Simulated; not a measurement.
# Ta₂Se: crystal structure

Ta₂Se, tetragonal, space group P4/nmm (No. 129), a = 3.357 Å and c = 9.851 Å. The picture shows the structure after relaxing cell and atoms with PBEsol.

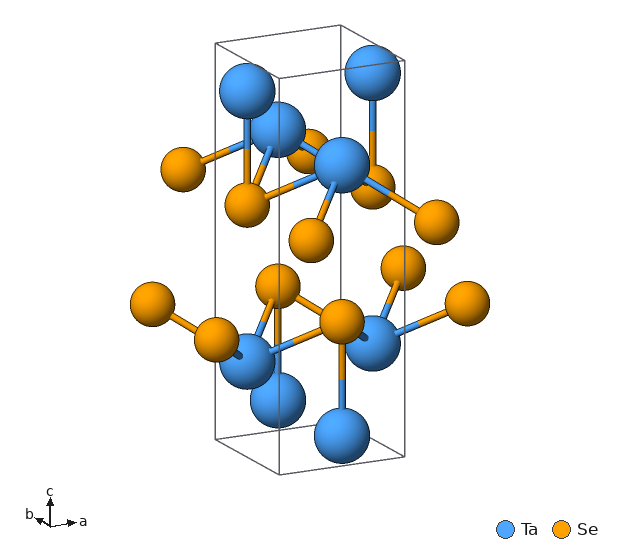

The frame is the conventional cell. Atoms beyond the cell are drawn where they complete the neighbours of those inside.

Of the 4 Ta atoms in the cell, 2 have four Se neighbours, 2.66 Å away. The other 2 have one Se neighbour, 2.83 Å away. Each Se is bound to five Ta. The bonds drawn link the atoms into layers; none run from one layer to the next.

The conventional cell holds 2 formula units in 111.0 Å³, which makes a density of 13.19 g/cm³.

Cost of the run (cell relaxation, PBEsol, Ta2Se, 6 atoms, k-mesh 12×12×4, cutoff 420 eV): 6 s of wall time on 1 × NVIDIA GB200 (shared by up to 2 runs) with 16 threads of Arm Neoverse V2, shared host.
